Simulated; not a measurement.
# SiPHCl (sextet): one geometry, many settings

Aim: run SiPHCl (sextet) at one geometry under a spread of methods and options, and see what each costs and gives.

Computed with an electronic-structure code, Gaussian basis. Level: the settings change from run to run.

26 further runs of the same task are left out: 6 for a known fault of the program, 7 that didn't finish, 13 set aside as unsound or not needed.

### 1 The geometry

The geometry is a PBE0/def2-TZVP stationary point (not a proven minimum) of the parent state, kept for this charge and spin.

4 atoms, charge 0, spin multiplicity 6.

Atoms are counted from 1 here; the program's logs count them from 0.

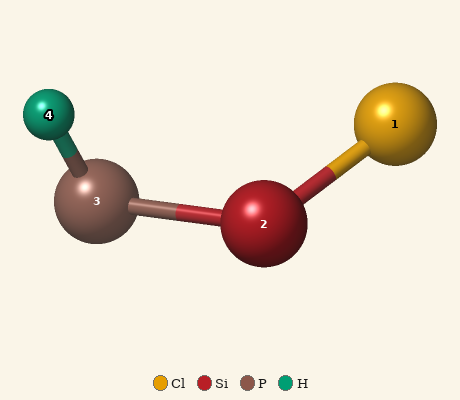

The geometry (chlorine amber, silicon red, phosphorus brown, hydrogen teal); atoms are numbered from 1 in the order of the file.

### 2 BCCD on ROHF/6-31G

The input, in.yaml:

```yaml
crystal:
  periodic: [false, false, false]
  atoms:
    - {symbol: Cl, position_ang: [0.017539, -0.372733, 1.703409]}
    - {symbol: Si, position_ang: [0.019119, 0.850411, 0.036379]}
    - {symbol: P, position_ang: [-0.080618, -0.331858, -1.912861]}
    - {symbol: H, position_ang: [1.327734, -0.387755, -2.147109]}
basis:
  gaussian: {orbitals: 6-31G}
magnetization: {spin_polarized: false, initial_magnetization: 5}
correlation: {method: bccd, electrons: outside_noble_gas}
scf: {omitted_lower_state_checks: [cluster_reference]}
```

On the command line:

```sh
$ dft run in.yaml --threads 1 --pin off --events-out ev --progress --plain --max-ram 2393MiB
```

Log:

```text
Functional definition: HF
  name "HF"
  cite "Fock, Z. Phys. 61, 126 (1930) doi:10.1007/BF01340294"
  parent pbe
  exchange = exact_x
  correlation = 0
these checks for a lower state are left out or cut short: cluster_reference
452 factors; integrals over basis functions are off by at most 2.5e-4 eV
mean field evaluation 1: about -29640.4193 eV, gradient 1.4e1 eV
mean field evaluation 2: about -29640.4305 eV, gradient 1.4e1 eV
mean field evaluation 4: about -29642.5817 eV, gradient 4.8e0 eV
mean field evaluation 8: about -29643.0324 eV, gradient 3.4e-1 eV
mean field evaluation 16: about -29643.0519 eV, gradient 1.8e-6 eV
mean field evaluation 32: about -29642.2503 eV, gradient 7.9e0 eV
mean field evaluation 64: about -29642.9452 eV, gradient 1.1e0 eV
mean field -29643.05191181 eV, -1089.3620649768 hartree, gradient 1.8e-6 eV, S^2 8.750000; 7 other end points of the search recorded, 0 dependent functions left out
15 core orbitals not correlated: weight in the atoms' cores, before any rotation towards them, 1.000 or more for the frozen orbitals, at most 0.000 for the correlated occupied ones
reference -29643.05191181 eV, -1089.3620649768 hartree; 11, 6 occupied and 15, 20 virtual orbitals, 452 factors
second order -2.54518697 eV of doubles, -0.04477547 eV of singles
cycle   1  -3.02949879 eV  change   -4.4e-1 eV  update   7.4e-2
cycle   2  -3.21567745 eV  change   -1.9e-1 eV  update   3.0e-2
cycle   3  -3.25726345 eV  change   -4.2e-2 eV  update   1.6e-2
cycle   4  -3.25161245 eV  change    5.7e-3 eV  update   7.8e-3
cycle   5  -3.25202050 eV  change   -4.1e-4 eV  update   4.4e-3
cycle   6  -3.25239742 eV  change   -3.8e-4 eV  update   2.9e-3
cycle   7  -3.25244142 eV  change   -4.4e-5 eV  update   2.2e-3
cycle   8  -3.25324131 eV  change   -8.0e-4 eV  update   1.4e-3
cycle   9  -3.25320491 eV  change    3.6e-5 eV  update   9.2e-4
cycle  10  -3.25294606 eV  change    2.6e-4 eV  update   5.5e-4
cycle  11  -3.25300006 eV  change   -5.4e-5 eV  update   3.5e-4
cycle  12  -3.25303262 eV  change   -3.3e-5 eV  update   2.0e-4
cycle  13  -3.25307251 eV  change   -4.0e-5 eV  update   1.2e-4
cycle  14  -3.25302142 eV  change    5.1e-5 eV  update   6.1e-5
cycle  15  -3.25301179 eV  change    9.6e-6 eV  update   3.1e-5
cycle  16  -3.25302042 eV  change   -8.6e-6 eV  update   1.9e-5
Total energy: -29646.30493223 eV, -1089.4816112722 hartree
Checks for a lower state left out: cluster_reference
```

It took 1.6 s on 1 thread of Arm Neoverse V2, shared host.

From the report: correlation -3.2530 eV; largest double amplitude 0.03.

### 3 NEVPT4(SD)(7,6)/6-31G

Edit in.yaml of step 2 so:

```diff
@@ -10,3 +10,3 @@
 magnetization: {spin_polarized: false, initial_magnetization: 5}
-correlation: {method: bccd, electrons: outside_noble_gas}
-scf: {omitted_lower_state_checks: [cluster_reference]}
+hamiltonian: {pseudopotentials: {relativity: none}}
+correlation: {method: fic_nevpt4_sd, electrons: outside_noble_gas, active_space: {window: {electrons: 7, orbitals: 6}}}
```

Same command.

Log:

```text
Functional definition: HF
  name "HF"
  cite "Fock, Z. Phys. 61, 126 (1930) doi:10.1007/BF01340294"
  parent pbe
  exchange = exact_x
  correlation = 0
452 factors; integrals over basis functions are off by at most 2.5e-4 eV
mean field evaluation 1: about -29640.4193 eV, gradient 1.4e1 eV
mean field evaluation 2: about -29640.4305 eV, gradient 1.4e1 eV
mean field evaluation 4: about -29642.5817 eV, gradient 4.8e0 eV
mean field evaluation 8: about -29643.0324 eV, gradient 3.4e-1 eV
mean field evaluation 16: about -29643.0519 eV, gradient 1.8e-6 eV
mean field evaluation 32: about -29642.2503 eV, gradient 7.9e0 eV
mean field evaluation 64: about -29642.9452 eV, gradient 1.1e0 eV
mean field -29643.05191181 eV, -1089.3620649768 hartree, gradient 1.8e-6 eV, S^2 8.750000; 7 other end points of the search recorded, 0 dependent functions left out
reference -29643.05191181 eV, -1089.3620649768 hartree; 26, 21 occupied and 15, 20 virtual orbitals, 452 factors
state -29643.05191181 eV, -1089.3620649768 hartree
state -29643.05191181 eV, -1089.3620649768 hartree; corrected -29646.24371352 eV, -1089.4793615261 hartree
WARN: 1 active orbitals are nearly empty or full. The corrections depend on them more than the energy does, and are more stable in an active space without them
Total energy: -29646.24371352 eV, -1089.4793615261 hartree
```

Run time: 2.5 s. Hardware: 1 thread of Arm Neoverse V2, shared host.

From the report: 6 determinants; active occupations 2.00, 1.00, 1.00, 1.00, 1.00, 1.00. The report marks this result as in doubt.

### 4 MP2 on UHF/cc-pVDZ

The input, in.yaml:

```yaml
crystal:
  periodic: [false, false, false]
  atoms:
    - {symbol: Cl, position_ang: [0.017539, -0.372733, 1.703409]}
    - {symbol: Si, position_ang: [0.019119, 0.850411, 0.036379]}
    - {symbol: P, position_ang: [-0.080618, -0.331858, -1.912861]}
    - {symbol: H, position_ang: [1.327734, -0.387755, -2.147109]}
basis:
  gaussian: {orbitals: cc-pVDZ}
magnetization: {spin_polarized: true, initial_magnetization: 5}
correlation: {method: mp2, electrons: outside_noble_gas}
output: {forces: true}
```

The command is unchanged.

Log:

```text
Functional definition: HF
  name "HF"
  cite "Fock, Z. Phys. 61, 126 (1930) doi:10.1007/BF01340294"
  parent pbe
  exchange = exact_x
  correlation = 0
617 factors; integrals over basis functions are off by at most 8.9e-4 eV
mean field evaluation 1: about -29644.2203 eV, gradient 1.1e1 eV
mean field evaluation 2: about -29644.3072 eV, gradient 1.1e1 eV
mean field evaluation 4: about -29646.4917 eV, gradient 2.9e0 eV
mean field evaluation 8: about -29646.8331 eV, gradient 3.9e-1 eV
mean field evaluation 16: about -29646.8865 eV, gradient 1.8e-4 eV
mean field evaluation 32: about -29646.8853 eV, gradient 1.3e-1 eV
mean field evaluation 64: about -29646.8692 eV, gradient 5.2e-1 eV
mean field evaluation 96: about -29646.6857 eV, gradient 3.7e-1 eV
mean field evaluation 128: about -29646.8865 eV, gradient 2.6e-3 eV
mean field -29646.88649910 eV, -1089.5029834606 hartree, gradient 3.0e-6 eV, S^2 8.766822; 11 other end points of the search recorded, 0 dependent functions left out
15 core orbitals not correlated: weight in the atoms' cores, before any rotation towards them, 1.000 or more for the frozen orbitals, at most 0.000 for the correlated occupied ones
reference -29646.88649910 eV, -1089.5029834606 hartree; 11, 6 occupied and 33, 38 virtual orbitals, 617 factors
second order -7.31093891 eV of doubles, -0.00000000 eV of singles
the calculation of the forces begins
Total energy: -29654.19743802 eV, -1089.7716555101 hartree
Atom 0 at     0.017539    -0.372733     1.703409 Å, force     0.210510    -0.427096     2.068526 eV/Å
Atom 1 at     0.019119     0.850411     0.036379 Å, force    -0.614348     2.462951     2.926665 eV/Å
Atom 2 at    -0.080618    -0.331858    -1.912861 Å, force     0.794596    -1.384871    -4.398995 eV/Å
Atom 3 at     1.327734    -0.387755    -2.147109 Å, force    -0.390758    -0.650983    -0.596196 eV/Å
Dipole moment:     0.061635    -0.108772    -0.752438 e Å
```

It took 4.6 s on 1 thread of Arm Neoverse V2, shared host.

From the report: ⟨S²⟩ of the determinant 8.767 (pure sextet: 8.75).

### 5 CCSD(T) on ROHF/6-31G*

Edit in.yaml of step 4 so:

```diff
@@ -8,5 +8,5 @@
 basis:
-  gaussian: {orbitals: cc-pVDZ}
-magnetization: {spin_polarized: true, initial_magnetization: 5}
-correlation: {method: mp2, electrons: outside_noble_gas}
-output: {forces: true}
+  gaussian: {orbitals: "6-31G*"}
+magnetization: {spin_polarized: false, initial_magnetization: 5}
+correlation: {method: ccsd_t, electrons: outside_noble_gas, diis_vectors: 12}
+accuracy: high
```

Same command.

Log:

```text
Functional definition: HF
  name "HF"
  cite "Fock, Z. Phys. 61, 126 (1930) doi:10.1007/BF01340294"
  parent pbe
  exchange = exact_x
  correlation = 0
1115 factors; integrals over basis functions are off by at most 3.6e-9 eV
mean field evaluation 1: about -29642.3441 eV, gradient 1.5e1 eV
mean field evaluation 2: about -29642.4543 eV, gradient 1.5e1 eV
mean field evaluation 4: about -29644.8805 eV, gradient 4.0e0 eV
mean field evaluation 8: about -29645.1372 eV, gradient 8.1e-1 eV
mean field evaluation 16: about -29645.2049 eV, gradient 1.7e-3 eV
mean field evaluation 32: about -29645.1825 eV, gradient 3.9e-1 eV
mean field evaluation 64: about -29645.2049 eV, gradient 1.5e-6 eV
mean field evaluation 96: about -29644.8839 eV, gradient 4.1e0 eV
mean field evaluation 128: about -29643.4641 eV, gradient 2.8e0 eV
mean field evaluation 160: about -29643.0517 eV, gradient 8.0e0 eV
mean field evaluation 192: about -29643.1752 eV, gradient 4.0e0 eV
mean field evaluation 224: about -29642.7481 eV, gradient 8.1e0 eV
mean field evaluation 256: about -29640.6663 eV, gradient 8.3e0 eV
mean field evaluation 288: about -29641.3313 eV, gradient 1.8e1 eV
mean field evaluation 320: about -29641.2948 eV, gradient 1.1e1 eV
mean field evaluation 352: about -29644.9831 eV, gradient 4.1e-1 eV
mean field evaluation 384: about -29643.3730 eV, gradient 7.3e0 eV
mean field evaluation 416: about -29643.5894 eV, gradient 2.6e-1 eV
mean field -29645.20489080 eV, -1089.4411854954 hartree, gradient 5.5e-8 eV, S^2 8.750000; 11 other end points of the search recorded, 0 dependent functions left out
mean field evaluation 448: about -29645.2425 eV, gradient 8.5e-1 eV
mean field evaluation 480: about -29645.3512 eV, gradient 1.4e-1 eV
mean field evaluation 512: about -29643.8805 eV, gradient 2.1e-1 eV
mean field evaluation 544: about -29645.0676 eV, gradient 2.7e-1 eV
determinant -29645.20489080 eV, -1089.4411854954 hartree, with singles and doubles -29653.11673949 eV, -1089.7319405720 hartree
determinant -29644.45253418 eV, -1089.4135368995 hartree, with singles and doubles -29652.55909552 eV, -1089.7114475339 hartree
determinant -29642.38268981 eV, -1089.3374715219 hartree, with singles and doubles -29650.85699060 eV, -1089.6488963317 hartree
15 core orbitals not correlated: weight in the atoms' cores, before any rotation towards them, 1.000 or more for the frozen orbitals, at most 0.000 for the correlated occupied ones
reference -29645.20489080 eV, -1089.4411854954 hartree; 11, 6 occupied and 33, 38 virtual orbitals, 1115 factors
second order -6.74026523 eV of doubles, -0.09477976 eV of singles
cycle   1  -7.91265874 eV  change   -8.1e-4 eV  update   2.3e-3
cycle   2  -7.91362371 eV  change   -9.6e-4 eV  update   1.8e-3
cycle   3  -7.91379424 eV  change   -1.7e-4 eV  update   1.1e-3
cycle   4  -7.91405828 eV  change   -2.6e-4 eV  update   6.3e-4
cycle   5  -7.91463181 eV  change   -5.7e-4 eV  update   4.0e-4
cycle   6  -7.91502011 eV  change   -3.9e-4 eV  update   3.1e-4
cycle   7  -7.91469796 eV  change    3.2e-4 eV  update   2.3e-4
cycle   8  -7.91447859 eV  change    2.2e-4 eV  update   1.7e-4
cycle   9  -7.91460194 eV  change   -1.2e-4 eV  update   1.2e-4
cycle  10  -7.91467718 eV  change   -7.5e-5 eV  update   7.0e-5
cycle  11  -7.91469300 eV  change   -1.6e-5 eV  update   4.2e-5
cycle  12  -7.91468722 eV  change    5.8e-6 eV  update   2.6e-5
cycle  13  -7.91468884 eV  change   -1.6e-6 eV  update   1.8e-5
cycle  14  -7.91469336 eV  change   -4.5e-6 eV  update   1.2e-5
cycle  15  -7.91469170 eV  change    1.7e-6 eV  update   7.0e-6
cycle  16  -7.91468849 eV  change    3.2e-6 eV  update   4.0e-6
cycle  17  -7.91468745 eV  change    1.0e-6 eV  update   2.6e-6
cycle  18  -7.91468897 eV  change   -1.5e-6 eV  update   1.6e-6
cycle  19  -7.91468961 eV  change   -6.4e-7 eV  update   7.7e-7
cycle  20  -7.91468943 eV  change    1.8e-7 eV  update   4.6e-7
cycle  21  -7.91468924 eV  change    1.9e-7 eV  update   2.4e-7
cycle  22  -7.91468920 eV  change    3.8e-8 eV  update   1.3e-7
cycle  23  -7.91468921 eV  change   -1.3e-8 eV  update   7.6e-8
cycle  24  -7.91468921 eV  change    2.1e-9 eV  update   4.7e-8
cycle  25  -7.91468920 eV  change    7.8e-9 eV  update   3.4e-8
cycle  26  -7.91468932 eV  change   -1.2e-7 eV  update   8.3e-8
cycle  27  -7.91468933 eV  change   -1.3e-8 eV  update   3.0e-8
cycle  28  -7.91468934 eV  change   -4.7e-9 eV  update   1.4e-8
cycle  29  -7.91468934 eV  change   -3.6e-9 eV  update   9.0e-9
cycle  30  -7.91468934 eV  change   -1.0e-9 eV  update   4.7e-9
cycle  31  -7.91468934 eV  change  -1.0e-10 eV  update   2.6e-9
cycle  32  -7.91468934 eV  change   7.2e-10 eV  update   1.5e-9
perturbative correction -0.23748823 eV, -0.0087275314 hartree
Total energy: -29653.35706837 eV, -1089.7407724953 hartree
```

It took 22 s on 1 thread of Arm Neoverse V2, shared host.

From the report: correlation -8.1522 eV; T1 0.025; largest double amplitude 0.03.

### 6 CCSD on UHF/6-31G*

Edit in.yaml of step 5 so:

```diff
@@ -9,4 +9,4 @@
   gaussian: {orbitals: "6-31G*"}
-magnetization: {spin_polarized: false, initial_magnetization: 5}
-correlation: {method: ccsd_t, electrons: outside_noble_gas, diis_vectors: 12}
-accuracy: high
+magnetization: {spin_polarized: true, initial_magnetization: 5}
+correlation: {method: ccsd, electrons: valence}
+scf: {lower_state_search: off}
```

Launched as before.

Log:

```text
Functional definition: HF
  name "HF"
  cite "Fock, Z. Phys. 61, 126 (1930) doi:10.1007/BF01340294"
  parent pbe
  exchange = exact_x
  correlation = 0
these checks for a lower state are left out or cut short: stability, starts, cluster_reference, orbital_swaps, neighbouring_geometries, increment
526 factors; integrals over basis functions are off by at most 9.6e-4 eV
mean field evaluation 1: about -29642.5831 eV, gradient 1.1e1 eV
mean field evaluation 2: about -29642.7005 eV, gradient 1.1e1 eV
mean field evaluation 4: about -29644.9629 eV, gradient 2.8e0 eV
mean field evaluation 8: about -29645.2812 eV, gradient 5.6e-1 eV
mean field evaluation 16: about -29645.3540 eV, gradient 8.1e-5 eV
mean field -29645.35403565 eV, -1089.4466664675 hartree, gradient 2.1e-6 eV, S^2 8.766477; 0 other end points of the search recorded, 0 dependent functions left out
15 core orbitals not correlated: weight in the atoms' cores, before any rotation towards them, 1.000 or more for the frozen orbitals, at most 0.000 for the correlated occupied ones
reference -29645.35403565 eV, -1089.4466664675 hartree; 11, 6 occupied and 33, 38 virtual orbitals, 526 factors
second order -6.67705048 eV of doubles, -0.00000000 eV of singles
cycle   1  -7.41480203 eV  change   -7.4e-1 eV  update   7.9e-2
cycle   2  -7.70281973 eV  change   -2.9e-1 eV  update   3.3e-2
cycle   3  -7.76063390 eV  change   -5.8e-2 eV  update   1.9e-2
cycle   4  -7.76385612 eV  change   -3.2e-3 eV  update   9.6e-3
cycle   5  -7.76538338 eV  change   -1.5e-3 eV  update   4.5e-3
cycle   6  -7.76739812 eV  change   -2.0e-3 eV  update   2.2e-3
cycle   7  -7.76774263 eV  change   -3.4e-4 eV  update   1.3e-3
cycle   8  -7.76803595 eV  change   -2.9e-4 eV  update   6.9e-4
cycle   9  -7.76804761 eV  change   -1.2e-5 eV  update   4.1e-4
cycle  10  -7.76798567 eV  change    6.2e-5 eV  update   2.0e-4
cycle  11  -7.76802556 eV  change   -4.0e-5 eV  update   1.1e-4
cycle  12  -7.76801242 eV  change    1.3e-5 eV  update   6.4e-5
cycle  13  -7.76802399 eV  change   -1.2e-5 eV  update   4.3e-5
cycle  14  -7.76801810 eV  change    5.9e-6 eV  update   3.2e-5
cycle  15  -7.76800946 eV  change    8.6e-6 eV  update   2.1e-5
cycle  16  -7.76801322 eV  change   -3.8e-6 eV  update   1.4e-5
Total energy: -29653.12204887 eV, -1089.7321356881 hartree
Checks for a lower state left out: stability, starts, cluster_reference, orbital_swaps, neighbouring_geometries, increment
```

Wall time 1.9 s (1 thread of Arm Neoverse V2, shared host).

From the report: ⟨S²⟩ of the determinant 8.766 (pure sextet: 8.75); correlation -7.7680 eV; T1 0.023; largest double amplitude 0.03.

### 7 BCCD on UHF/def2-SVP

Edit in.yaml of step 6 so:

```diff
@@ -8,5 +8,5 @@
 basis:
-  gaussian: {orbitals: "6-31G*"}
+  gaussian: {orbitals: def2-SVP, fitting: {mean_field: def2-universal-jkfit}, point_charges: [{charge: 0.50, position_ang: [5.124, -0.236, -0.411]}]}
 magnetization: {spin_polarized: true, initial_magnetization: 5}
-correlation: {method: ccsd, electrons: valence}
-scf: {lower_state_search: off}
+hamiltonian: {pseudopotentials: {relativity: none}}
+correlation: {method: bccd, electrons: outside_noble_gas}
```

Same command.

Log:

```text
Functional definition: HF
  name "HF"
  cite "Fock, Z. Phys. 61, 126 (1930) doi:10.1007/BF01340294"
  parent pbe
  exchange = exact_x
  correlation = 0
402 factors; integrals over basis functions are off by at most 4.0e-1 eV
mean field evaluation 1: about -29634.6196 eV, gradient 1.1e1 eV
mean field evaluation 2: about -29636.2652 eV, gradient 5.0e0 eV
mean field evaluation 4: about -29636.9145 eV, gradient 1.2e0 eV
mean field evaluation 8: about -29637.0689 eV, gradient 3.3e-1 eV
mean field evaluation 16: about -29636.7064 eV, gradient 2.7e0 eV
mean field evaluation 32: about -29637.1102 eV, gradient 1.8e-3 eV
mean field evaluation 64: about -29637.1518 eV, gradient 1.1e-1 eV
mean field evaluation 96: about -29636.3676 eV, gradient 4.9e0 eV
mean field evaluation 128: about -29637.1061 eV, gradient 2.9e-1 eV
mean field evaluation 160: about -29636.4947 eV, gradient 4.2e-2 eV
mean field evaluation 192: about -29635.6994 eV, gradient 7.0e-2 eV
mean field evaluation 224: about -29635.4676 eV, gradient 1.1e0 eV
mean field evaluation 256: about -29635.6755 eV, gradient 2.6e-4 eV
mean field evaluation 288: about -29635.4567 eV, gradient 2.4e-1 eV
mean field evaluation 320: about -29633.6237 eV, gradient 4.3e0 eV
mean field evaluation 352: about -29637.1102 eV, gradient 2.3e-6 eV
mean field -29637.15236405 eV, -1089.1452605955 hartree, gradient 1.7e-6 eV, S^2 8.774283; 20 other end points of the search recorded, 0 dependent functions left out
determinant -29637.15236405 eV, -1089.1452605955 hartree, with singles and doubles -29645.43866139 eV, -1089.4497764060 hartree
determinant -29637.11021928 eV, -1089.1437118037 hartree, with singles and doubles -29645.42359341 eV, -1089.4492226681 hartree
determinant -29637.03860609 eV, -1089.1410800675 hartree, with singles and doubles -29645.39508155 eV, -1089.4481748766 hartree
determinant -29636.49525392 eV, -1089.1211122434 hartree, with singles and doubles -29644.91494213 eV, -1089.4305300783 hartree
determinant -29635.67552556 eV, -1089.0909877818 hartree, with singles and doubles -29644.15713310 eV, -1089.4026811099 hartree
determinant -29637.15236405 eV, -1089.1452605955 hartree, with singles and doubles -29645.44130976 eV, -1089.4498737317 hartree
determinant -29637.11021928 eV, -1089.1437118037 hartree, with singles and doubles -29645.42730297 eV, -1089.4493589918 hartree
determinant -29637.03860609 eV, -1089.1410800675 hartree, with singles and doubles -29645.40002714 eV, -1089.4483566236 hartree
determinant -29636.49525392 eV, -1089.1211122434 hartree, with singles and doubles -29645.16959830 eV, -1089.4398885200 hartree
15 core orbitals not correlated: weight in the atoms' cores, before any rotation towards them, 1.000 or more for the frozen orbitals, at most 0.000 for the correlated occupied ones
reference -29637.15236405 eV, -1089.1452605955 hartree; 11, 6 occupied and 33, 38 virtual orbitals, 402 factors
second order -7.17548047 eV of doubles, -0.00000000 eV of singles
cycle   1  -8.27544341 eV  change    1.4e-2 eV  update   1.2e-2
cycle   2  -8.27350750 eV  change    1.9e-3 eV  update   2.5e-3
cycle   3  -8.27262221 eV  change    8.9e-4 eV  update   1.5e-3
cycle   4  -8.27245306 eV  change    1.7e-4 eV  update   8.7e-4
cycle   5  -8.27306425 eV  change   -6.1e-4 eV  update   5.7e-4
cycle   6  -8.27304737 eV  change    1.7e-5 eV  update   3.4e-4
cycle   7  -8.27297259 eV  change    7.5e-5 eV  update   2.0e-4
cycle   8  -8.27293147 eV  change    4.1e-5 eV  update   1.4e-4
cycle   9  -8.27290685 eV  change    2.5e-5 eV  update   1.1e-4
cycle  10  -8.27289094 eV  change    1.6e-5 eV  update   8.7e-5
cycle  11  -8.27289281 eV  change   -1.9e-6 eV  update   7.2e-5
cycle  12  -8.27287963 eV  change    1.3e-5 eV  update   5.9e-5
cycle  13  -8.27288517 eV  change   -5.5e-6 eV  update   5.1e-5
cycle  14  -8.27288503 eV  change    1.5e-7 eV  update   4.5e-5
cycle  15  -8.27288703 eV  change   -2.0e-6 eV  update   3.9e-5
cycle  16  -8.27287570 eV  change    1.1e-5 eV  update   3.0e-5
cycle  17  -8.27286514 eV  change    1.1e-5 eV  update   2.0e-5
Total energy: -29645.42522919 eV, -1089.4492827819 hartree
```

Wall time 27 s (1 thread of Arm Neoverse V2, shared host).

From the report: ⟨S²⟩ of the determinant 8.774 (pure sextet: 8.75); correlation -8.2729 eV; largest double amplitude 0.04.

(Continued in part 2 of 2.)
